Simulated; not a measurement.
# CHBOS: geometry relaxation

- system: CHBOS
- method: RKS PBE0-D4/def2-TZVP

Figures and captions count atoms from 1; the log counts them from 0 in places.

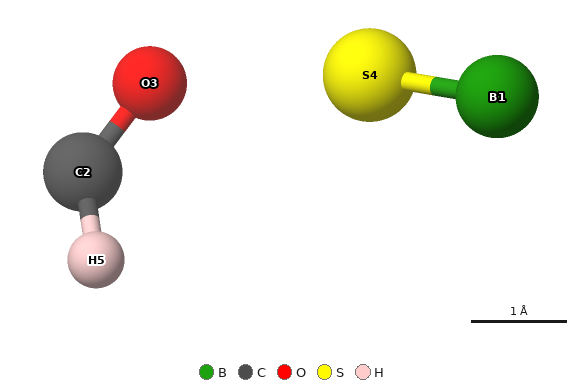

*The input geometry (ball-and-stick view, seen at a tilt; atoms are numbered from 1 in the order of the input).*

Bond lengths as drawn: B–S 1.66 Å, C–H 1.13 Å and C–O 1.18 Å.

Input
```yaml
crystal:
  periodic: [false, false, false]
  atoms:
    - {symbol: B, position_ang: [1.023410, -1.885929, 2.126006]}
    - {symbol: C, position_ang: [-0.584402, 1.198635, -1.391959]}
    - {symbol: O, position_ang: [-0.714533, 0.031548, -1.349407]}
    - {symbol: S, position_ang: [0.298555, -1.327830, 0.734867]}
    - {symbol: H, position_ang: [-0.071850, 1.890950, -0.657929]}
basis:
  gaussian: {orbitals: def2-TZVP}
hamiltonian: {xc: pbe0, dispersion: d4}
relax: {f_tol: 0.005, max_steps: 200}
```

Hardware: 2 threads of Arm Neoverse V2, 23 GiB of memory available, shared host.

Launched with:
```bash
dft run in.yaml --threads 2 --pin off --events-out ev --progress --plain --max-ram 4352MiB
```

What the program printed
```
Functional definition: PBE0
  name "PBE0"
  cite "Adamo & Barone, J. Chem. Phys. 110, 6158 (1999) doi:10.1063/1.478522"
  cite "Perdew, Burke & Ernzerhof, Phys. Rev. Lett. 77, 3865 (1996) doi:10.1103/PhysRevLett.77.3865"
  parent pbe
  parameter a = 0.25
  parameter kappa = 0.804
  parameter beta = 0.06672455060314922
  exchange = (1 - a)*pbe_x(kappa = kappa, mu = beta*pi^2/3) + a*exact_x
  correlation = pbe_c(beta = beta)
815 factors; their error is unknown
mean field evaluation 1: about -14593.7658 eV, gradient 4.0e1 eV
mean field evaluation 2: about -14498.6698 eV, gradient 1.3e2 eV
mean field evaluation 4: about -14586.3688 eV, gradient 4.8e1 eV
mean field evaluation 8: about -14598.3995 eV, gradient 1.8e1 eV
mean field evaluation 16: about -14599.7444 eV, gradient 1.7e-5 eV
mean field -14599.74444311 eV, -536.5307122220 hartree, gradient 1.7e-5 eV, S^2 0.000000; 0 other end points of the search recorded, 0 dependent functions left out
the calculation of the forces begins
reference -14599.74447148 eV, -536.5307132646 hartree; 18, 18 occupied and 118, 118 virtual orbitals, 815 factors
relax step   1: F+E_penalty+E_count = -14599.81959974 eV  Δ(F+E_penalty+E_count) = +0.000e0 eV  max|allowed force component| = 2.178e0 eV/Å  Δτ_max = 0.0000 Å  (55 SCF iters, accepted)
these checks for a lower state are left out or cut short: starts, cluster_reference, orbital_swaps, neighbouring_geometries, increment
815 factors; their error is unknown
mean field -14599.77584546 eV, -536.5318662371 hartree, gradient 1.0e-5 eV, S^2 0.000000; 0 other end points of the search recorded, 0 dependent functions left out
the calculation of the forces begins
reference -14599.77587331 eV, -536.5318672607 hartree; 18, 18 occupied and 118, 118 virtual orbitals, 815 factors
relax step   2: F+E_penalty+E_count = -14599.85435993 eV  Δ(F+E_penalty+E_count) = -3.476e-2 eV  max|allowed force component| = 4.573e-1 eV/Å  Δτ_max = 0.1323 Å  (37 SCF iters, accepted)
these checks for a lower state are left out or cut short: starts, cluster_reference, orbital_swaps, neighbouring_geometries, increment
815 factors; their error is unknown
mean field -14599.78397399 eV, -536.5321649553 hartree, gradient 9.0e-6 eV, S^2 0.000000; 0 other end points of the search recorded, 0 dependent functions left out
the calculation of the forces begins
reference -14599.78400193 eV, -536.5321659818 hartree; 18, 18 occupied and 118, 118 virtual orbitals, 815 factors
relax step   3: F+E_penalty+E_count = -14599.86164886 eV  Δ(F+E_penalty+E_count) = -7.289e-3 eV  max|allowed force component| = 1.804e-1 eV/Å  Δτ_max = 0.0490 Å  (38 SCF iters, accepted)
these checks for a lower state are left out or cut short: starts, cluster_reference, orbital_swaps, neighbouring_geometries, increment
815 factors; their error is unknown
mean field evaluation 32: about -14599.4675 eV, gradient 9.0e0 eV
mean field -14599.77047832 eV, -536.5316689984 hartree, gradient 2.3e-5 eV, S^2 0.000000; 0 other end points of the search recorded, 0 dependent functions left out
the calculation of the forces begins
reference -14599.77050623 eV, -536.5316700240 hartree; 18, 18 occupied and 118, 118 virtual orbitals, 815 factors
relax step   4: F+E_penalty+E_count = -14599.84689612 eV  Δ(F+E_penalty+E_count) = +1.475e-2 eV  max|allowed force component| = 5.186e-1 eV/Å  Δτ_max = 0.0817 Å  (42 SCF iters, rejected (line search))
these checks for a lower state are left out or cut short: starts, cluster_reference, orbital_swaps, neighbouring_geometries, increment
815 factors; their error is unknown
mean field -14599.78740587 eV, -536.5322910745 hartree, gradient 9.2e-6 eV, S^2 0.000000; 0 other end points of the search recorded, 0 dependent functions left out
the calculation of the forces begins
reference -14599.78743376 eV, -536.5322920994 hartree; 18, 18 occupied and 118, 118 virtual orbitals, 815 factors
relax step   5: F+E_penalty+E_count = -14599.86475108 eV  Δ(F+E_penalty+E_count) = -3.102e-3 eV  max|allowed force component| = 1.488e-1 eV/Å  Δτ_max = 0.0305 Å  (38 SCF iters, accepted)
these checks for a lower state are left out or cut short: starts, cluster_reference, orbital_swaps, neighbouring_geometries, increment
815 factors; their error is unknown
mean field -14599.78939076 eV, -536.5323640178 hartree, gradient 2.1e-5 eV, S^2 0.000000; 0 other end points of the search recorded, 0 dependent functions left out
the calculation of the forces begins
reference -14599.78941865 eV, -536.5323650427 hartree; 18, 18 occupied and 118, 118 virtual orbitals, 815 factors
relax step   6: F+E_penalty+E_count = -14599.86671939 eV  Δ(F+E_penalty+E_count) = -1.968e-3 eV  max|allowed force component| = 6.017e-2 eV/Å  Δτ_max = 0.0279 Å  (36 SCF iters, accepted)
these checks for a lower state are left out or cut short: starts, cluster_reference, orbital_swaps, neighbouring_geometries, increment
815 factors; their error is unknown
mean field -14599.78947846 eV, -536.5323672406 hartree, gradient 1.5e-5 eV, S^2 0.000000; 0 other end points of the search recorded, 0 dependent functions left out
the calculation of the forces begins
reference -14599.78950629 eV, -536.5323682632 hartree; 18, 18 occupied and 118, 118 virtual orbitals, 815 factors
relax step   7: F+E_penalty+E_count = -14599.86691091 eV  Δ(F+E_penalty+E_count) = -1.915e-4 eV  max|allowed force component| = 3.149e-2 eV/Å  Δτ_max = 0.0133 Å  (38 SCF iters, accepted)
these checks for a lower state are left out or cut short: starts, cluster_reference, orbital_swaps, neighbouring_geometries, increment
815 factors; their error is unknown
mean field evaluation 64: about -14599.7894 eV, gradient 6.7e-5 eV
mean field -14599.78941136 eV, -536.5323647748 hartree, gradient 1.5e-5 eV, S^2 0.000000; 0 other end points of the search recorded, 0 dependent functions left out
the calculation of the forces begins
reference -14599.78943912 eV, -536.5323657949 hartree; 18, 18 occupied and 118, 118 virtual orbitals, 815 factors
relax step   8: F+E_penalty+E_count = -14599.86697799 eV  Δ(F+E_penalty+E_count) = -6.709e-5 eV  max|allowed force component| = 3.971e-2 eV/Å  Δτ_max = 0.0160 Å  (37 SCF iters, accepted)
these checks for a lower state are left out or cut short: starts, cluster_reference, orbital_swaps, neighbouring_geometries, increment
815 factors; their error is unknown
mean field -14599.78933874 eV, -536.5323621061 hartree, gradient 1.5e-5 eV, S^2 0.000000; 0 other end points of the search recorded, 0 dependent functions left out
the calculation of the forces begins
reference -14599.78936648 eV, -536.5323631254 hartree; 18, 18 occupied and 118, 118 virtual orbitals, 815 factors
relax step   9: F+E_penalty+E_count = -14599.86700520 eV  Δ(F+E_penalty+E_count) = -2.721e-5 eV  max|allowed force component| = 2.620e-2 eV/Å  Δτ_max = 0.0083 Å  (38 SCF iters, accepted)
these checks for a lower state are left out or cut short: starts, cluster_reference, orbital_swaps, neighbouring_geometries, increment
815 factors; their error is unknown
mean field -14599.78942247 eV, -536.5323651831 hartree, gradient 1.5e-5 eV, S^2 0.000000; 0 other end points of the search recorded, 0 dependent functions left out
the calculation of the forces begins
reference -14599.78945021 eV, -536.5323662026 hartree; 18, 18 occupied and 118, 118 virtual orbitals, 815 factors
relax step  10: F+E_penalty+E_count = -14599.86703527 eV  Δ(F+E_penalty+E_count) = -3.007e-5 eV  max|allowed force component| = 1.693e-2 eV/Å  Δτ_max = 0.0029 Å  (39 SCF iters, accepted)
these checks for a lower state are left out or cut short: starts, cluster_reference, orbital_swaps, neighbouring_geometries, increment
815 factors; their error is unknown
mean field -14599.78943729 eV, -536.5323657277 hartree, gradient 1.5e-5 eV, S^2 0.000000; 0 other end points of the search recorded, 0 dependent functions left out
the calculation of the forces begins
reference -14599.78946503 eV, -536.5323667472 hartree; 18, 18 occupied and 118, 118 virtual orbitals, 815 factors
relax step  11: F+E_penalty+E_count = -14599.86704757 eV  Δ(F+E_penalty+E_count) = -1.230e-5 eV  max|allowed force component| = 1.659e-3 eV/Å  Δτ_max = 0.0015 Å  (39 SCF iters, accepted)
815 factors; their error is unknown
mean field evaluation 96: about -14593.7424 eV, gradient 4.0e1 eV
```

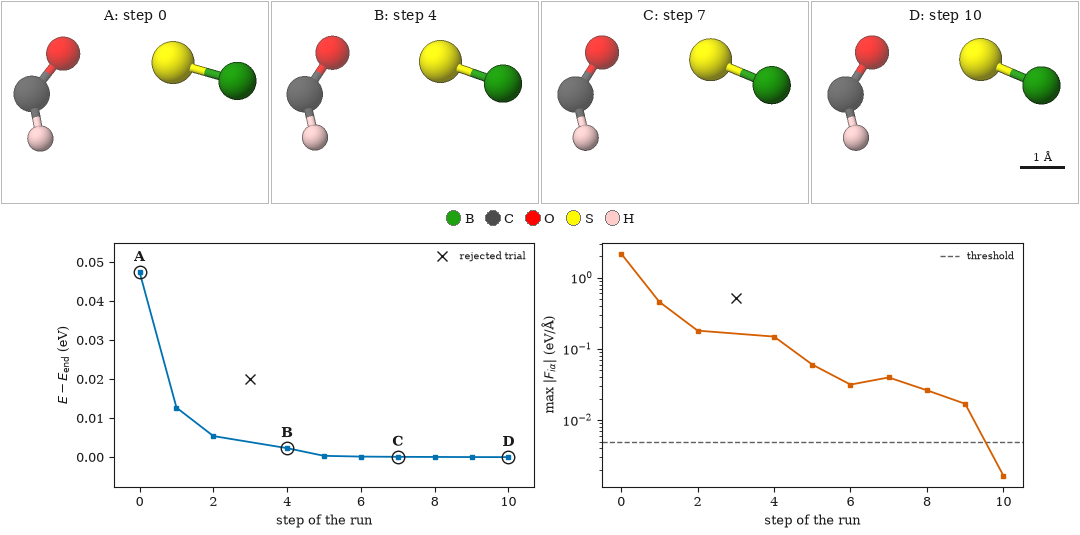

*Frames of the relaxation (ball-and-stick view, seen at a tilt) above the curves, on which the letters mark them (the first geometry is step 0 here and step 1 in the log).*

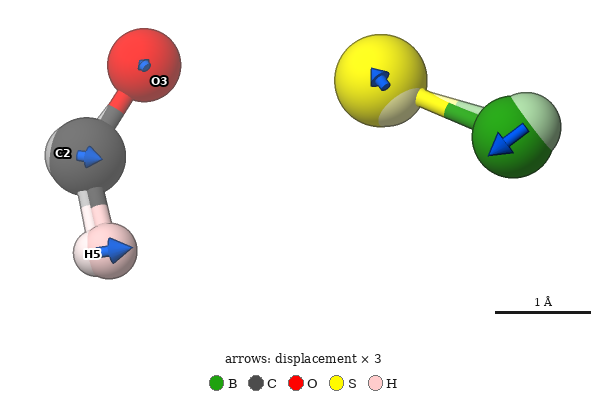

*Start (faint) and end (solid) with the displacements as blue arrows, magnified 3 times (ball-and-stick view, seen at a tilt). The two geometries are laid on each other by the best rigid fit.*

B1 moves most after the best rigid fit: 0.17 Å. By element the largest moves are B 0.17 Å, H 0.13 Å, S 0.10 Å, C 0.10 Å, O 0.04 Å. Among the contacts that change: C2–O3 1.175 → 1.149 Å, C2–H5 1.132 → 1.110 Å, B1–S4 1.665 → 1.659 Å. Among the angles that change: O3–C2–H5 129.4° → 133.4°. The energy falls by 0.047 eV in 10 geometry steps. The largest force component goes from 2.2 to 0.0017 eV/Å. The line search rejected the trial step at point 3 (counted from 0) and went back. (Atoms are counted from 1 in the order of the input.)

```
mean field -14599.78943729 eV, -536.5323657277 hartree, gradient 1.5e-5 eV, S^2 0.000000; 1 other end points of the search recorded, 0 dependent functions left out
the calculation of the forces begins
reference -14599.78946503 eV, -536.5323667472 hartree; 18, 18 occupied and 118, 118 virtual orbitals, 815 factors
Total energy: -14599.86707531 eV, -536.5352188722 hartree
Atom 0 at     1.016312    -1.722557     2.077683 Å, force     0.000697    -0.000153     0.001050 eV/Å
Atom 1 at    -0.545982     1.156615    -1.315095 Å, force     0.000597     0.001659     0.000801 eV/Å
Atom 2 at    -0.736790     0.025919    -1.385983 Å, force     0.000317     0.000253     0.000226 eV/Å
Atom 3 at     0.250308    -1.350880     0.653767 Å, force    -0.000682    -0.000217    -0.000792 eV/Å
Atom 4 at    -0.032668     1.798278    -0.568794 Å, force    -0.000929    -0.001541    -0.001284 eV/Å
Dipole moment:    -0.205177     0.940185    -0.575650 e Å
```

Trajectory as extended XYZ (Å, eV, eV/Å), 11 frames, from step=1 to step=11
```
5
Properties=species:S:1:pos:R:3:forces:R:3 step=1 energy=-14599.81960
B     1.0234   -1.8859    2.1260   -0.1469   0.1255  -0.2844
C    -0.5844    1.1986   -1.3920    0.0714  -2.0069   0.5863
O    -0.7145    0.0315   -1.3494    0.2272   2.1781  -0.1051
S     0.2986   -1.3278    0.7349    0.1038  -0.0474   0.1905
H    -0.0718    1.8909   -0.6579   -0.2555  -0.2493  -0.3873
5
Properties=species:S:1:pos:R:3:forces:R:3 step=2 energy=-14599.85436
B     0.9967   -1.7766    2.0564    0.0101   0.0073   0.0146
C    -0.5552    1.1464   -1.3317    0.1101  -0.3107   0.2837
O    -0.7129    0.0011   -1.3357   -0.0263   0.4573  -0.1658
S     0.2640   -1.2659    0.6560    0.0350  -0.0933   0.0874
H    -0.0414    1.8023   -0.5833   -0.1289  -0.0606  -0.2199
5
Properties=species:S:1:pos:R:3:forces:R:3 step=3 energy=-14599.86165
B     1.0086   -1.7719    2.0756   -0.0329   0.0214  -0.0570
C    -0.5670    1.1611   -1.3306    0.1381  -0.1804   0.1751
O    -0.7088    0.0174   -1.3499   -0.0944   0.1502  -0.1254
S     0.2595   -1.3140    0.6647    0.0616  -0.0409   0.0929
H    -0.0411    1.8148   -0.5981   -0.0723   0.0497  -0.0856
5
Properties=species:S:1:pos:R:3:forces:R:3 step=4 energy=-14599.84690 accepted=F
B     1.0414   -1.7632    2.0947   -0.1412   0.0643  -0.2653
C    -0.5007    1.1724   -1.3769   -0.2202  -0.5186   0.3322
O    -0.7556    0.0461   -1.3598    0.1772   0.3645  -0.1956
S     0.2457   -1.3734    0.6844    0.0911  -0.0006   0.2447
H    -0.0796    1.8254   -0.5808    0.0931   0.0904  -0.1161
5
Properties=species:S:1:pos:R:3:forces:R:3 step=5 energy=-14599.86475
B     1.0131   -1.7756    2.0827   -0.0072   0.0169  -0.0135
C    -0.5611    1.1637   -1.3329    0.0645  -0.1488   0.0988
O    -0.7255    0.0250   -1.3742   -0.0311   0.0973  -0.0426
S     0.2657   -1.3119    0.6758    0.0059  -0.0236   0.0036
H    -0.0410    1.8062   -0.5898   -0.0321   0.0581  -0.0462
5
Properties=species:S:1:pos:R:3:forces:R:3 step=6 energy=-14599.86672
B     1.0129   -1.7591    2.0840    0.0132  -0.0028   0.0235
C    -0.5544    1.1605   -1.3239   -0.0032  -0.0602  -0.0110
O    -0.7277    0.0249   -1.3714   -0.0098   0.0310  -0.0114
S     0.2622   -1.3380    0.6666   -0.0111   0.0038  -0.0234
H    -0.0418    1.8191   -0.5937    0.0110   0.0281   0.0222
5
Properties=species:S:1:pos:R:3:forces:R:3 step=7 energy=-14599.86691
B     1.0147   -1.7461    2.0818    0.0065   0.0005   0.0102
C    -0.5488    1.1584   -1.3208   -0.0231  -0.0285  -0.0291
O    -0.7328    0.0256   -1.3774    0.0013   0.0028  -0.0022
S     0.2577   -1.3421    0.6621   -0.0074  -0.0006  -0.0104
H    -0.0396    1.8116   -0.5842    0.0227   0.0258   0.0315
5
Properties=species:S:1:pos:R:3:forces:R:3 step=8 energy=-14599.86698
B     1.0158   -1.7303    2.0793   -0.0063   0.0054  -0.0125
C    -0.5470    1.1568   -1.3154   -0.0221  -0.0126  -0.0397
O    -0.7358    0.0258   -1.3845    0.0015  -0.0073   0.0068
S     0.2528   -1.3469    0.6562    0.0060  -0.0069   0.0116
H    -0.0346    1.8019   -0.5740    0.0210   0.0214   0.0338
5
Properties=species:S:1:pos:R:3:forces:R:3 step=9 energy=-14599.86701
B     1.0169   -1.7227    2.0763   -0.0116   0.0054  -0.0214
C    -0.5443    1.1560   -1.3157   -0.0093  -0.0068  -0.0052
O    -0.7358    0.0253   -1.3838   -0.0033  -0.0066  -0.0104
S     0.2484   -1.3488    0.6532    0.0131  -0.0083   0.0262
H    -0.0340    1.7975   -0.5684    0.0111   0.0163   0.0108
5
Properties=species:S:1:pos:R:3:forces:R:3 step=10 energy=-14599.86703
B     1.0167   -1.7233    2.0774   -0.0029   0.0013  -0.0046
C    -0.5469    1.1571   -1.3150   -0.0006  -0.0169  -0.0062
O    -0.7354    0.0258   -1.3856   -0.0044   0.0060  -0.0023
S     0.2495   -1.3502    0.6543    0.0041  -0.0017   0.0048
H    -0.0327    1.7980   -0.5695    0.0037   0.0114   0.0083
5
Properties=species:S:1:pos:R:3:forces:R:3 step=11 energy=-14599.86705
B     1.0163   -1.7226    2.0777    0.0007  -0.0002   0.0010
C    -0.5460    1.1566   -1.3151    0.0006   0.0017   0.0008
O    -0.7368    0.0259   -1.3860    0.0003   0.0003   0.0002
S     0.2503   -1.3509    0.6538   -0.0007  -0.0002  -0.0008
H    -0.0327    1.7983   -0.5688   -0.0009  -0.0015  -0.0013
```

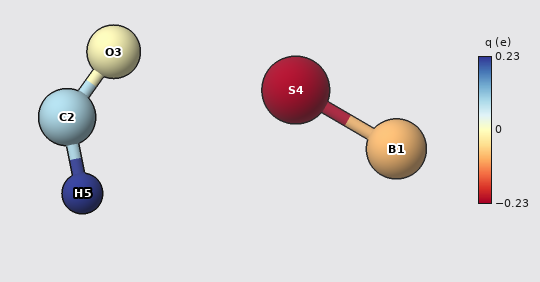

*Mulliken charges, as the colour of each atom (ball-and-stick view, seen on its broad side; atoms are numbered from 1 in the order of the input).*

By element: B −0.08, C +0.09, O −0.01, S −0.22 and H +0.22 e.

Results in brief

- outcome: converged
- total energy: −14599.8671 eV
- mean-field energy: −14599.7895 eV
- dispersion energy: −0.0776 eV
- SCF solution under orbital rotations: stable
- largest force (length of the vector) at the end: 0.002 eV/Å
- dipole moment: 5.39 D
- wall time: 22 s (CPU time 41 s)
- peak memory: 0.22 GiB
